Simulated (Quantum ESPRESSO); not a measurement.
## Strain and the band edges of WO3

Wanted: volume and shear deformation potentials of WO3, with elastic constants from the same runs. The cell was relaxed beforehand at this level; its volume lies 0.8 % under that of the starting entry.

Calculated with Quantum ESPRESSO 7.5; DFT PBEsol, scalar-relativistic, plane waves, PseudoDojo stringent norm-conserving pseudopotentials.

### Step 1. Set-up

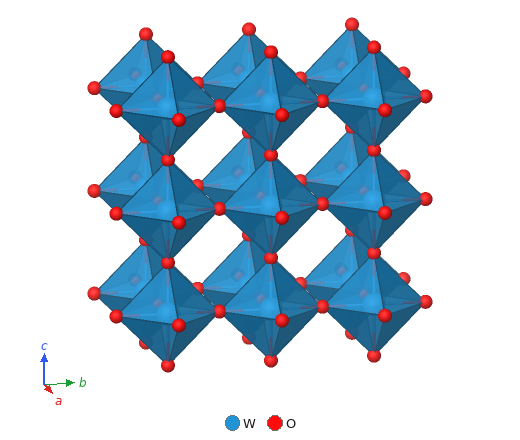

The starting structure, seen slightly off an axis (tungsten blue, oxygen red). 1×2×2 cells are drawn. Some periodic images of atoms are drawn too.

### Step 2. Ground state

The self-consistent density of the unstrained cell, on which its band runs build.

Contents of scf.in:

```
&CONTROL
  calculation = 'scf'
  prefix      = 'x'
  outdir      = './tmp'
  pseudo_dir  = './pseudo'
  tprnfor     = .true.
  tstress     = .true.
/
&SYSTEM
  ibrav       = 0
  nat         = 4
  ntyp        = 2
  ecutwfc     = 92.0
  occupations = 'fixed'
  nbnd        = 18
/
&ELECTRONS
  conv_thr         = 1.0d-12
  mixing_beta      = 0.7
  electron_maxstep = 100
/
ATOMIC_SPECIES
 W     183.8400  W.upf
 O      15.9990  O.upf
CELL_PARAMETERS angstrom
     3.796187789    0.000000000    0.000000000
     0.000000000    3.796187789    0.000000000
     0.000000000    0.000000000    3.796187789
ATOMIC_POSITIONS crystal
 W      0.000000000   0.000000000   0.000000000
 O      0.000000000   0.000000000   0.500000000
 O      0.000000000   0.500000000   0.000000000
 O      0.500000000   0.000000000   0.000000000
K_POINTS automatic
 8 8 8 0 0 0
```

Launch:

```sh
$ OMP_NUM_THREADS=1 mpirun -n 4 pw.x -nk 4 -in scf.in > scf.out
```

What it wrote:

```text
Program PWSCF v.7.5

     This program is part of the open-source Quantum ESPRESSO suite
     for quantum simulation of materials; please cite
         "P. Giannozzi et al., J. Phys.:Condens. Matter 21 395502 (2009);
         "P. Giannozzi et al., J. Phys.:Condens. Matter 29 465901 (2017);
         "P. Giannozzi et al., J. Chem. Phys. 152 154105 (2020);
     in publications or presentations arising from this work. More details at

     Message from routine setup:
[...]
Total force =     0.000000     Total SCF correction =     0.000000

     Computing stress (Cartesian axis) and pressure

          total   stress  (Ry/bohr**3)                   (kbar)     P=        0.00
   0.00000001   0.00000000   0.00000000            0.00        0.00        0.00
   0.00000000   0.00000001   0.00000000            0.00        0.00        0.00
   0.00000000   0.00000000   0.00000001            0.00        0.00        0.00

     Writing all to output data dir ./tmp/x.save/ :
     XML data file, charge density, pseudopotentials, collected wavefunctions

   JOB DONE.
[key lines of the parts left out:]
!    total energy              =    -250.82557484 Ry
convergence has been achieved in  25 iterations
```

The job ended after 29 s (4 MPI ranks of Arm Neoverse V2, shared host; peak memory 0.1 GiB).

Numbers from this step:

```yaml
free_energy: -3412.6558 eV
energy_per_atom: -853.1639 eV
volume_per_atom: 13.68 Å³
pressure: 0 GPa
gap_on_the_ground_state_mesh: 0.5984 eV
```

At this level the gap is 0.60 eV on the k-mesh of the self-consistent run, which can miss the band edges.

### Step 3. Curvature at the band edges

The curvature is taken from levels at small steps around each extremum, in 13 directions and at two step lengths.

Contents of bands.in:

```
&CONTROL
  verbosity = 'high'
  calculation = 'bands'
  prefix      = 'x'
  outdir      = './tmp'
  pseudo_dir  = './pseudo'
/
&SYSTEM
  nbnd = 26
  ibrav       = 0
  nat         = 4
  ntyp        = 2
  ecutwfc     = 92.0
  occupations = 'fixed'
/
&ELECTRONS
  diago_full_acc = .true.
  diago_thr_init = 1.0d-9
  conv_thr         = 1.0d-12
  mixing_beta      = 0.7
  electron_maxstep = 100
/
ATOMIC_SPECIES
 W     183.8400  W.upf
 O      15.9990  O.upf
CELL_PARAMETERS angstrom
     3.796187789    0.000000000    0.000000000
     0.000000000    3.796187789    0.000000000
     0.000000000    0.000000000    3.796187789
ATOMIC_POSITIONS crystal
 W      0.000000000   0.000000000   0.000000000
 O      0.000000000   0.000000000   0.500000000
 O      0.000000000   0.500000000   0.000000000
 O      0.500000000   0.000000000   0.000000000
K_POINTS crystal
 106
   0.000000000  0.000000000  0.000000000 1
   0.004833456  0.000000000  0.000000000 1
   0.000000000  0.004833456  0.000000000 1
   0.000000000  0.000000000  0.004833456 1
   0.003417770  0.003417770  0.000000000 1
   0.003417770 -0.003417770  0.000000000 1
   0.003417770  0.000000000  0.003417770 1
   0.003417770  0.000000000 -0.003417770 1
      [... 98 more points cut here ...]
```

Launch:

```sh
$ OMP_NUM_THREADS=1 mpirun -n 4 pw.x -nk 4 -in bands.in > bands.out
```

What it wrote:

```text
[banner, memory and clock lines left out]
Program PWSCF v.7.5

     Atomic positions and unit cell read from directory:
     ./tmp/x.save/

     Message from routine setup:
     using ibrav=0 with symmetry is DISCOURAGED, use correct ibrav instead

     G-vector sticks info

     bravais-lattice index     =            0
     lattice parameter (alat)  =       7.1738  a.u.
     unit-cell volume          =     369.1813 (a.u.)^3
     number of atoms/cell      =            4
     number of atomic types    =            2
     number of electrons       =        32.00
[...]
k = 0.0048 0.0000 0.0000 (  5457 PWs)   bands (ev):

[...]
20.4537  22.8464

          k = 0.0000 0.0048 0.0000 (  5457 PWs)   bands (ev):

[...]
20.4537  22.8464

          k = 0.0000 0.0000 0.0048 (  5457 PWs)   bands (ev):

[...]
20.4537  22.8464

     [... levels at further points cut ...]
          k =-0.4721-0.5279-0.5279 (  5532 PWs)   bands (ev):

[...]
-1.1361  -0.5838   0.5895   0.5931   0.5931   6.0187   6.0187   6.0247
    11.5783  11.5874  11.5874  15.1796  18.6788  18.6788  19.6916  19.8366
    19.8366  21.1614

     XML data file, pseudopotentials, collected wavefunctions
```

The job ended after 33 s (4 MPI ranks; peak memory 0.08 GiB; 2.2 min of CPU time).

Numbers from this step:

* gap: 0.5984 eV
* least direct gap at the extrema: 1.65 eV

Principal masses from central differences at 0.008 and 0.03 1/Å; none where several bands meet, where no mass tensor could be fitted or where the gap at the point is too small for a parabola; 0.04 and 0.08 1/Å away from Γ, extrapolated to zero step, since the plane-wave count jumps with k. Band extrema:

```
      band  point    k1    k2    k3  valleys in the zone  degeneracy  E - E_VBM (eV)  direct gap there (eV)  m1 (m_e)  m2 (m_e)  m3 (m_e)  DOS mass of one valley (m_e)  conductivity mass (m_e)  non-parabolicity (1/eV)
conduction      Γ     0     0     0                    1           3          0.5984                   1.65         -         -         -                             -                        -                        -
   valence      R  -0.5  -0.5  -0.5                    1           3               0                  5.582         -         -         -                             -                        -                        -
```

The refined gap is 0.598 eV, within a few meV of the value on the ground-state mesh. The valence top is threefold here, which spin–orbit coupling would split.

### Step 4. Ground state of the strained cell: uniform, +1 %

Uniform scaling of the cell gives the volume potentials and the stiffness against it.

The cell differs from the one that the last finished run ended in (a 3.796 → 3.834 Å, b 3.796 → 3.834 Å, c 3.796 → 3.834 Å).

scf.in, as its differences from that of step 2:

```diff
@@ -17,3 +17,3 @@
 &ELECTRONS
-  conv_thr         = 1.0d-12
+  conv_thr         = 1.0d-10
   mixing_beta      = 0.7
@@ -25,5 +25,5 @@
 CELL_PARAMETERS angstrom
-     3.796187789    0.000000000    0.000000000
-     0.000000000    3.796187789    0.000000000
-     0.000000000    0.000000000    3.796187789
+     3.834149667    0.000000000    0.000000000
+     0.000000000    3.834149667    0.000000000
+     0.000000000    0.000000000    3.834149667
 ATOMIC_POSITIONS crystal
@@ -34,2 +34,2 @@
 K_POINTS automatic
- 8 8 8 0 0 0
+ 6 6 6 0 0 0
```

Launch:

```sh
$ OMP_NUM_THREADS=1 mpirun -n 4 pw.x -nk 4 -in scf.in > scf.out
```

What it wrote:

```text
[banner, memory and clock lines left out]
Program PWSCF v.7.5

     Message from routine setup:
     using ibrav=0 with symmetry is DISCOURAGED, use correct ibrav instead

     G-vector sticks info

     bravais-lattice index     =            0
     lattice parameter (alat)  =       7.2455  a.u.
     unit-cell volume          =     380.3678 (a.u.)^3
     number of atoms/cell      =            4
     number of atomic types    =            2
     number of electrons       =        32.00
[...]
atom    4 type  2   force =     0.00000000    0.00000000    0.00000000

     Total force =     0.000000     Total SCF correction =     0.000000

     Computing stress (Cartesian axis) and pressure

          total   stress  (Ry/bohr**3)                   (kbar)     P=      -69.11
  -0.00046981   0.00000000   0.00000000          -69.11        0.00        0.00
   0.00000000  -0.00046981   0.00000000            0.00      -69.11        0.00
   0.00000000   0.00000000  -0.00046981            0.00        0.00      -69.11

     XML data file, charge density, pseudopotentials, collected wavefunctions
[key lines of the parts left out:]
!    total energy              =    -250.82249421 Ry
convergence has been achieved in  14 iterations
```

The job ended after 11 s (4 MPI ranks; peak memory 0.23 GiB).

The run ends at a pressure of -6.91 GPa.

### Step 5. Strained cell: uniform, +1 %

The levels at the band extrema in this cell.

Contents of bands.in:

```
&CONTROL
  verbosity = 'high'
  calculation = 'bands'
  prefix      = 'x'
  outdir      = './tmp'
  pseudo_dir  = './pseudo'
/
&SYSTEM
  nbnd = 25
  ibrav       = 0
  nat         = 4
  ntyp        = 2
  ecutwfc     = 92.0
  occupations = 'fixed'
/
&ELECTRONS
  diago_full_acc = .true.
  diago_thr_init = 1.0d-9
  conv_thr         = 1.0d-10
  mixing_beta      = 0.7
  electron_maxstep = 100
/
ATOMIC_SPECIES
 W     183.8400  W.upf
 O      15.9990  O.upf
CELL_PARAMETERS angstrom
     3.834149667    0.000000000    0.000000000
     0.000000000    3.834149667    0.000000000
     0.000000000    0.000000000    3.834149667
ATOMIC_POSITIONS crystal
 W      0.000000000   0.000000000   0.000000000
 O      0.000000000   0.000000000   0.500000000
 O      0.000000000   0.500000000   0.000000000
 O      0.500000000   0.000000000   0.000000000
K_POINTS crystal
 2
   0.000000000  0.000000000  0.000000000 1
   0.500000000  0.500000000  0.500000000 1
```

Launch:

```sh
$ OMP_NUM_THREADS=1 mpirun -n 4 pw.x -nk 4 -in bands.in > bands.out
```

What it wrote:

```text
[banner, memory and clock lines left out]
Program PWSCF v.7.5

     Atomic positions and unit cell read from directory:
     ./tmp/x.save/

     Message from routine setup:
     using ibrav=0 with symmetry is DISCOURAGED, use correct ibrav instead

     Message from routine divide_et_impera:
     suboptimal parallelization: some nodes have no k-points

     G-vector sticks info

     bravais-lattice index     =            0
     lattice parameter (alat)  =       7.2455  a.u.
     unit-cell volume          =     380.3678 (a.u.)^3
     number of atoms/cell      =            4
[...]
End of band structure calculation

          k = 0.0000 0.0000 0.0000 (  5695 PWs)   bands (ev):

   -69.2272 -33.3887 -33.3887 -33.3887 -12.5802 -11.7747 -11.7747   2.5386
     2.5386   2.5386   4.5086   4.5086   4.5086   4.6083   4.6083   4.6083
     6.1997   6.1997   6.1997  11.0144  11.0144  12.3700  19.5051  19.8759
    19.8759

          k = 0.5000 0.5000 0.5000 (  5616 PWs)   bands (ev):

   -69.2258 -33.4499 -33.4499 -33.4499 -10.5453 -10.5453 -10.5453  -1.3846
    -1.3846  -0.9343   0.3757   0.3757   0.3757   5.6479   5.6479   5.6479
    10.9738  10.9738  10.9738  14.8219  17.8120  17.8120  19.2028  19.2028
    19.2028

     XML data file, pseudopotentials, collected wavefunctions
```

Elapsed: 1.8 s, on 4 MPI ranks; peak memory 0.23 GiB; 6.8 s of CPU time.

From the highest filled level of the list; bands 1 to 16 are filled. Levels at the listed points:

| k1 | k2 | k3 | band 14 (eV) | band 15 (eV) | band 16 (eV) | band 17 (eV) | band 18 (eV) | band 19 (eV) |
| --- | --- | --- | --- | --- | --- | --- | --- | --- |
| 0 | 0 | 0 | -1.04 | -1.04 | -1.04 | 0.5519 | 0.5519 | 0.5519 |
| 0.5 | 0.5 | 0.5 | 0 | 0 | 0 | 5.326 | 5.326 | 5.326 |

### Step 6. Ground state of the strained cell: uniform, -1 %

The same strain reversed: the difference of the two runs gives the linear term.

The cell differs from the one that the last finished run ended in (a 3.834 → 3.758 Å, b 3.834 → 3.758 Å, c 3.834 → 3.758 Å).

scf.in, as its differences from that of step 4:

```diff
@@ -25,5 +25,5 @@
 CELL_PARAMETERS angstrom
-     3.834149667    0.000000000    0.000000000
-     0.000000000    3.834149667    0.000000000
-     0.000000000    0.000000000    3.834149667
+     3.758225911    0.000000000    0.000000000
+     0.000000000    3.758225911    0.000000000
+     0.000000000    0.000000000    3.758225911
 ATOMIC_POSITIONS crystal
```

Launch:

```sh
$ OMP_NUM_THREADS=1 mpirun -n 4 pw.x -nk 4 -in scf.in > scf.out
```

What it wrote:

```text
[banner, memory and clock lines left out]
Program PWSCF v.7.5

     Message from routine setup:
     using ibrav=0 with symmetry is DISCOURAGED, use correct ibrav instead

     G-vector sticks info

     bravais-lattice index     =            0
     lattice parameter (alat)  =       7.1020  a.u.
     unit-cell volume          =     358.2162 (a.u.)^3
     number of atoms/cell      =            4
     number of atomic types    =            2
     number of electrons       =        32.00
[...]
atom    4 type  2   force =     0.00000000    0.00000000    0.00000000

     Total force =     0.000000     Total SCF correction =     0.000000

     Computing stress (Cartesian axis) and pressure

          total   stress  (Ry/bohr**3)                   (kbar)     P=       79.85
   0.00054278   0.00000000   0.00000000           79.85        0.00        0.00
   0.00000000   0.00054278   0.00000000            0.00       79.85        0.00
   0.00000000   0.00000000   0.00054278            0.00        0.00       79.85

     XML data file, charge density, pseudopotentials, collected wavefunctions
[key lines of the parts left out:]
!    total energy              =    -250.82228273 Ry
convergence has been achieved in  14 iterations
```

The job ended after 11 s (4 MPI ranks; peak memory 0.23 GiB).

The run ends at a pressure of 7.98 GPa.

### Step 7. Strained cell: uniform, -1 %

bands.in, as its differences from that of step 5:

```diff
@@ -26,5 +26,5 @@
 CELL_PARAMETERS angstrom
-     3.834149667    0.000000000    0.000000000
-     0.000000000    3.834149667    0.000000000
-     0.000000000    0.000000000    3.834149667
+     3.758225911    0.000000000    0.000000000
+     0.000000000    3.758225911    0.000000000
+     0.000000000    0.000000000    3.758225911
 ATOMIC_POSITIONS crystal
```

Launch:

```sh
$ OMP_NUM_THREADS=1 mpirun -n 4 pw.x -nk 4 -in bands.in > bands.out
```

What it wrote:

```text
[banner, memory and clock lines left out]
Program PWSCF v.7.5

     Atomic positions and unit cell read from directory:
     ./tmp/x.save/

     Message from routine setup:
     using ibrav=0 with symmetry is DISCOURAGED, use correct ibrav instead

     Message from routine divide_et_impera:
     suboptimal parallelization: some nodes have no k-points

     G-vector sticks info

     bravais-lattice index     =            0
     lattice parameter (alat)  =       7.1020  a.u.
     unit-cell volume          =     358.2162 (a.u.)^3
     number of atoms/cell      =            4
[...]
End of band structure calculation

          k = 0.0000 0.0000 0.0000 (  5377 PWs)   bands (ev):

   -68.1887 -32.4444 -32.4444 -32.4444 -12.0684 -11.2414 -11.2414   3.3059
     3.3059   3.3059   5.1967   5.1967   5.1967   5.3823   5.3823   5.3823
     7.0724   7.0724   7.0724  12.5110  12.5110  13.2839  20.8188  20.8188
    21.4479

          k = 0.5000 0.5000 0.5000 (  5400 PWs)   bands (ev):

   -68.1866 -32.5247 -32.5247 -32.5247  -9.7524  -9.7524  -9.7524  -0.9422
    -0.9422  -0.2842   0.7811   0.7811   0.7811   6.4420   6.4420   6.4420
    12.2801  12.2801  12.2801  15.4903  19.7031  19.7031  20.4781  20.4781
    20.4781

     XML data file, pseudopotentials, collected wavefunctions
```

It took 1.8 s on 4 MPI ranks; peak memory 0.23 GiB; 6.8 s of CPU time.

From the highest filled level of the list; bands 1 to 16 are filled. Levels at the listed points:

| k1 | k2 | k3 | band 14 (eV) | band 15 (eV) | band 16 (eV) | band 17 (eV) | band 18 (eV) | band 19 (eV) |
| --- | --- | --- | --- | --- | --- | --- | --- | --- |
| 0 | 0 | 0 | -1.06 | -1.06 | -1.06 | 0.6304 | 0.6304 | 0.6304 |
| 0.5 | 0.5 | 0.5 | 0 | 0 | 0 | 5.838 | 5.838 | 5.838 |

### Step 8. Ground state of the strained cell: along z, +1 %

A stretch along z lowers the symmetry: it can split degenerate edges and shift valleys on the z axis against those on x and y.

The cell differs from the one that the last finished run ended in (a 3.758 → 3.796 Å, b 3.758 → 3.796 Å, c 3.758 → 3.834 Å).

scf.in, as its differences from that of step 6:

```diff
@@ -25,5 +25,5 @@
 CELL_PARAMETERS angstrom
-     3.758225911    0.000000000    0.000000000
-     0.000000000    3.758225911    0.000000000
-     0.000000000    0.000000000    3.758225911
+     3.796187789    0.000000000    0.000000000
+     0.000000000    3.796187789    0.000000000
+     0.000000000    0.000000000    3.834149667
 ATOMIC_POSITIONS crystal
```

Launch:

```sh
$ OMP_NUM_THREADS=1 mpirun -n 4 pw.x -nk 4 -in scf.in > scf.out
```

What it wrote:

```text
[banner, memory and clock lines left out]
Program PWSCF v.7.5

     Message from routine setup:
     using ibrav=0 with symmetry is DISCOURAGED, use correct ibrav instead

     G-vector sticks info

     bravais-lattice index     =            0
     lattice parameter (alat)  =       7.1738  a.u.
     unit-cell volume          =     372.8731 (a.u.)^3
     number of atoms/cell      =            4
     number of atomic types    =            2
     number of electrons       =        32.00
[...]
atom    4 type  2   force =     0.00000000    0.00000000    0.00000000

     Total force =     0.000000     Total SCF correction =     0.000000

     Computing stress (Cartesian axis) and pressure

          total   stress  (Ry/bohr**3)                   (kbar)     P=      -23.59
  -0.00003043   0.00000000   0.00000000           -4.48        0.00        0.00
   0.00000000  -0.00003043   0.00000000            0.00       -4.48        0.00
   0.00000000   0.00000000  -0.00042031            0.00        0.00      -61.83

     XML data file, charge density, pseudopotentials, collected wavefunctions
[key lines of the parts left out:]
!    total energy              =    -250.82440003 Ry
convergence has been achieved in  16 iterations
```

Wall time 24 s (4 MPI ranks); peak memory 0.23 GiB; 94 s of CPU time.

The run ends at a pressure of -2.36 GPa.

### Step 9. Strained cell: along z, +1 %

bands.in, as its differences from that of step 7:

```diff
@@ -26,5 +26,5 @@
 CELL_PARAMETERS angstrom
-     3.758225911    0.000000000    0.000000000
-     0.000000000    3.758225911    0.000000000
-     0.000000000    0.000000000    3.758225911
+     3.796187789    0.000000000    0.000000000
+     0.000000000    3.796187789    0.000000000
+     0.000000000    0.000000000    3.834149667
 ATOMIC_POSITIONS crystal
```

Launch:

```sh
$ OMP_NUM_THREADS=1 mpirun -n 4 pw.x -nk 4 -in bands.in > bands.out
```

What it wrote:

```text
[banner, memory and clock lines left out]
Program PWSCF v.7.5

     Atomic positions and unit cell read from directory:
     ./tmp/x.save/

     Message from routine setup:
     using ibrav=0 with symmetry is DISCOURAGED, use correct ibrav instead

     Message from routine divide_et_impera:
     suboptimal parallelization: some nodes have no k-points

     G-vector sticks info

     bravais-lattice index     =            0
     lattice parameter (alat)  =       7.1738  a.u.
     unit-cell volume          =     372.8731 (a.u.)^3
     number of atoms/cell      =            4
[...]
End of band structure calculation

          k = 0.0000 0.0000 0.0000 (  5523 PWs)   bands (ev):

   -68.8892 -33.0913 -33.0913 -33.0590 -12.4251 -11.6680 -11.5252   2.7525
     2.8030   2.8030   4.6830   4.7416   4.7416   4.8529   4.8778   4.8778
     6.4766   6.4877   6.4877  11.4065  11.5866  12.6776  20.1210  20.1810
    20.2017

          k = 0.5000 0.5000 0.4950 (  5568 PWs)   bands (ev):

   -68.8876 -33.1619 -33.1619 -33.1194 -10.3179 -10.3179 -10.2329  -1.3262
    -1.1781  -0.7054   0.4201   0.5491   0.5491   5.8811   5.9189   5.9189
    11.3723  11.3723  11.4544  15.0407  18.2729  18.5748  19.5928  19.5928
    19.6705

     XML data file, pseudopotentials, collected wavefunctions
```

The job ended after 1.8 s (4 MPI ranks; peak memory 0.23 GiB; 6.8 s of CPU time).

From the highest filled level of the list; bands 1 to 16 are filled. Levels at the listed points:

```
 k1   k2   k3  band 14 (eV)  band 15 (eV)  band 16 (eV)  band 17 (eV)  band 18 (eV)  band 19 (eV)
  0    0    0        -1.066        -1.041        -1.041        0.5577        0.5688        0.5688
0.5  0.5  0.5       -0.0378             0             0         5.453         5.453         5.535
```

(Continued in part 2 of 2.)

[Launcher and loader lines and one remark on files are left out of these logs.]

[Logs are printed without paths, hosts, clocks, repeated set-up lines and the standing remarks that a program may print on its own settings, such as how far it seeks lower states.]

[Hosts, paths, dates, database ids (printed as entryN), source tags and the programs' standing remarks are cut or masked in the printed files.]
